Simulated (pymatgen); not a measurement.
# NaCaVO₄: powder lines when the lattice is scaled

NaCaVO₄ in the orthorhombic space group Cmcm, with a = 5.860 Å, b = 9.255 Å and c = 7.124 Å. Kinematic patterns for X-rays of 0.4959 Å, computed for this cell and for copies with all axes scaled by −2.0 % and −1.0 %.

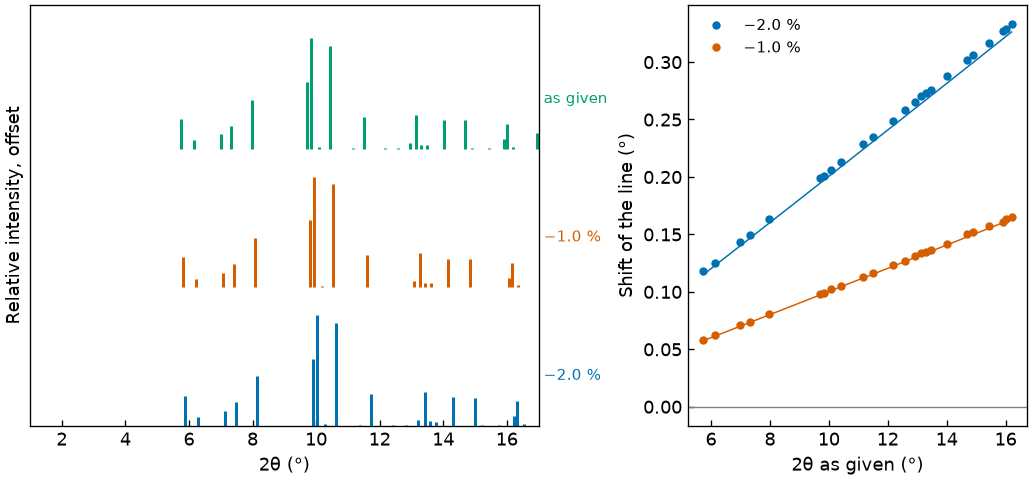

When every axis shrinks by 2.0 %, (110) at 5.74° moves by 0.12° and (241) at 16.20° by 0.33°. Differentiating Bragg's law gives Δ(2θ) = −2 tan θ · Δd/d (the curves on the right), so the same strain shifts lines at high angles most. That's why lattice constants are best taken from them.

Wall times of the underlying runs (pymatgen, X-ray powder pattern, NaCaVO4): 3 runs, 2.1 to 2.3 s each, on 1 thread of Arm Neoverse N1, shared host.
